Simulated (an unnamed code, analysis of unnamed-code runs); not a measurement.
# Migration in TiO2 (I4_1/amd): H transfer from O to O, charge +1, part 3 of 3

Wanted: path and barrier of a jump of H in TiO2 (I4_1/amd) at charge +1. The case: H transfer from O to O, in a cell of 108 host atoms with 1 H put in.

unnamed code; plane-wave PAW DFT, PBEsol; nudged elastic band between two relaxed defect structures at fixed charge in a uniform background.

So far: Set-up; Relaxation of the start point, charge +1; Relaxation of the end point, charge +1; Nudged elastic band, charge +1.

**4. Nudged elastic band, charge +1 (continued)**

Track of the atom that was set to move:

```tsv
image	x (Å)	y (Å)	z (Å)	nearest neighbour	distance (Å)
0	3.765	-6.965	4.558	O	0.989
1	3.333	-6.754	4.008	O	0.994
2	2.821	-6.385	3.575	O	1.24
3	2.31	-6.753	3.142	O	0.994
4	1.877	-6.965	2.592	O	0.99
```

The band met its tolerance of 0.04 eV/Å after 11 iterations, with image 2 on top (the start counts as 0). H109, which moves farthest between the ends, has 1 O at 0.99 Å nearest at the start and 2 O at 1.24 Å at the top.

**5. Single point at the top of the path, PBEsol**

A single point at the top of the band gives the levels near the gap and the populations there.

This step: plane-wave PAW DFT, PBEsol; single point of a defect supercell on a structure of the PBEsol path.

qp1_c108k1s.top.probe/input.yaml reads:

```yaml
crystal:
  lattice:
    - [0.0, -11.30637963, 0.0]
    - [11.30637963, 0.0, 0.0]
    - [-3.76879321, 3.76879321, 9.55830747]
  atoms:
    - { symbol: Ti, position: [0.00036378, -0.00076968, -8.304e-05] }
    - { symbol: Ti, position: [0.25121854, 0.08278145, 0.24963078] }
[... 36 atom lines left out ...]
    - { symbol: O, position: [0.64614005, 0.15210274, 0.45888146] }
[... 2 atom lines left out ...]
    - { symbol: O, position: [0.61908249, 0.27172455, 0.29795813] }
[... 7 atom lines left out ...]
    - { symbol: Ti, position: [0.56649846, 0.42089087, 0.22958651] }
    - { symbol: O, position: [0.6704408, 0.47656199, 0.45009469] }
    - { symbol: O, position: [0.39818431, 0.39579353, 0.20568404] }
[... 1 atom line left out ...]
    - { symbol: O, position: [0.59006411, 0.59633088, 0.28948344] }
[... 4 atom lines left out ...]
    - { symbol: O, position: [0.51055548, 0.35338479, 0.54279607] }
[... 28 atom lines left out ...]
    - { symbol: O, position: [0.73270039, 0.40605392, 0.20113792] }
[... 2 atom lines left out ...]
    - { symbol: Ti, position: [0.6627549, 0.3274958, 0.51839643] }
[... 3 atom lines left out ...]
    - { symbol: O, position: [0.84770843, 0.34168326, 0.54693864] }
[... 7 atom lines left out ...]
    - { symbol: Ti, position: [0.66886451, 0.66249791, 0.49846366] }
[... 5 atom lines left out ...]
    - { symbol: H, position: [0.68942417, 0.37419428, 0.37404246] }
total_charge: 1
basis:
  ecutwfc: 420
  xc_grid: 2
hamiltonian:
  xc: pbesol
kpoints:
  mp_grid: { grid: [1, 1, 1], shift: [0.25, 0.25, 0.25] }
scf:
  occupations: { method: fixed }
  max_iter: 100
output:
  forces: true
  eigenvalues: true
  eigenstates: { localisation: true }
  populations: true
  write_density: true
  write_potential: true
  volumetric_format: npy
  elf: true
checkpoint:
  write: "../qp1_c108k1s.top.probe.run"
  compress: false
  write_wavefunctions: false
  write_every: 100000
```

Command:

```bash
$ dft run input.yaml --threads 32 --pin off --max-ram 84787MiB --backend cuda --events-out ev --progress --plain --runs-dir out --max-vram 78GiB
```

Numbers of over 12 decimals in the logs are rounded to 6 here.

What it wrote:

```text
[...]
Crystal: 109 atoms, lattice volume = 1221.879 Å³
Basis set: ecut = 420 eV, 23913 PW (Γ), exchange–correlation on 160×160×150 points (8 copies of the dense FFT grid, shifted against one another)
Bands: 541, of which v1, the nominal top of the filled ones, is band 432 counted from 1 (431 counted from 0)
Symmetry: 1 space group operations
[...]
k-points: 1
[...]
SCF iter   1: F=—  HF=-129619.304814 eV  |F-HF|=—  |Δ(HF+E_count)|=         —  Δρ=1.56e-2  dr2=2.46e0  ethr=1.77e-3  ⟨swp⟩=3.0  Hψ=1742  notcnv=0  defer=103
[...]
SCF iter   6: F=—  HF=-129618.801585 eV  |F-HF|=—  |Δ(HF+E_count)|=   2.52e-5  Δρ=9.92e-5  dr2=1.27e-4  ethr=8.79e-8  ⟨swp⟩=2.0  Hψ=870  notcnv=0  defer=103
[...]
SCF iter  10: F=—  HF=-129618.805277 eV  |F-HF|=—  |Δ(HF+E_count)|=   3.61e-7  Δρ=4.99e-6  dr2=3.55e-7  ethr=1.16e-10  ⟨swp⟩=2.0  Hψ=870  notcnv=0  defer=103
[...]
SCF iter  12: F=-129618.805277 eV  HF=-129618.805277 eV  |F-HF|=2.50e-9  |Δ(HF+E_count)|=   2.18e-8  Δρ=1.56e-6  dr2=3.57e-8  ethr=1.16e-11  ⟨swp⟩=16.0  Hψ=3958  notcnv=0
SCF 1 converged in 12 iterations: F = -129618.805277 eV  dr2 = 3.57e-8
[...]
SCF converged after 12 iterations
Free energy (F): -129618.805277 eV
[...]
Internal energy: -129618.805277 eV  (E = F + TS)
E sigma→0 (E₀):  -129618.805277 eV
[...]
--- Löwdin populations: 109 sites ---
  site symbol       q [e]
     0     Ti     10.6595
     1     Ti     10.6607
  [... 39 atoms left out ...]
    41      O      6.6742
  [... 7 atoms left out ...]
    49     Ti     10.6921
    50      O      6.6737
    51      O      6.6100
  [... 1 atom left out ...]
    53      O      6.6057
  [... 4 atoms left out ...]
    58      O      6.6108
  [... 28 atoms left out ...]
    87      O      6.6291
  [... 2 atoms left out ...]
    90     Ti     10.6919
  [... 3 atoms left out ...]
    94      O      6.6286
  [... 13 atoms left out ...]
   108      H      0.6618
  spilling = 0.003460 (of n_electrons = 864.000000)
```

It took 2.7 s on 1 × NVIDIA GB200 with 32 threads of Arm Neoverse V2, shared host; peak memory 1.5 GiB.

Numbers from this step:

```yaml
free_energy: -129618.8053 eV
```

States next to the filling edge at the first k-point, on the run's own zero (eigenstates.tsv). The participation number counts the atoms that a state is spread over, of 109; bands count from 0.

```tsv
spin	band	energy (eV)	occupation	participation	largest share on	share
both	426	6.987	2.00	59.2	O108	0.03
both	427	6.990	2.00	51.7	O28	0.04
both	428	7.019	2.00	49.4	O107	0.05
both	429	7.120	2.00	73.4	O63	0.02
both	430	7.181	2.00	72.8	O51	0.02
both	431	7.242	2.00	73.7	O107	0.02
both	432	9.760	0.00	55.4	Ti32	0.03
both	433	9.787	0.00	54.1	Ti38	0.03
both	434	10.108	0.00	47.4	Ti38	0.03
both	435	10.130	0.00	42.4	Ti103	0.04
both	436	10.152	0.00	41.9	Ti38	0.06
```

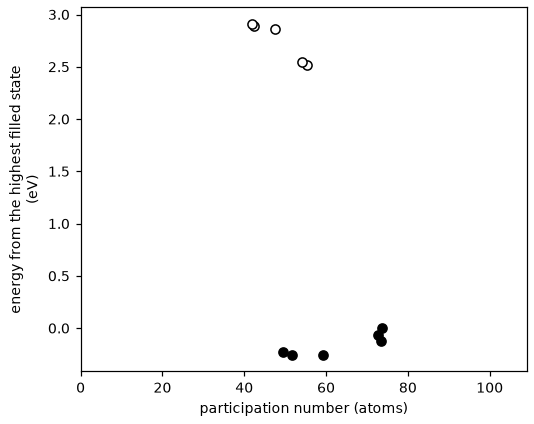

States next to the filling edge at the first k-point: energy against spread. Filled marks are occupied, open marks empty.

Under PBEsol at one point at (¼, ¼, ¼), the highest filled state is spread over 74 of 109 atoms, and the lowest empty one, 2.52 eV above it, is spread over 55 of 109 atoms.

The distance between the highest filled and the lowest empty level goes from 2.50 eV at the start to 2.52 eV at the top.

**6. Outcome**

| Item | Value |
| --- | --- |
| barrier forward | 1.57 eV |
| barrier backward | 1.57 eV |
| end less start | 0.00 eV |
| hop length | 2.73 Å |
| band iterations, as the log counts them | 11 |

What this shows: The top of the band lies 1.57 eV above the start and 1.57 eV above the end, which are alike in energy and neighbours. For hydrogen, zero-point energy and tunnelling change the rate much, so no rate follows from this barrier alone. The order of the top as a saddle was not checked for all atoms, so a bent path could be lower. No image-charge correction is applied; it largely cancels along a path if the charge stays localised alike. What this leaves open: one k-point off the zone centre stands for the whole zone.

[Logs are printed without paths, hosts, clocks, repeated set-up lines and the standing remarks that a program may print on its own settings, such as how far it seeks lower states.]

[Hosts, paths, dates, database ids (printed as entryN), source tags and the programs' standing remarks are cut or masked in the printed files.]
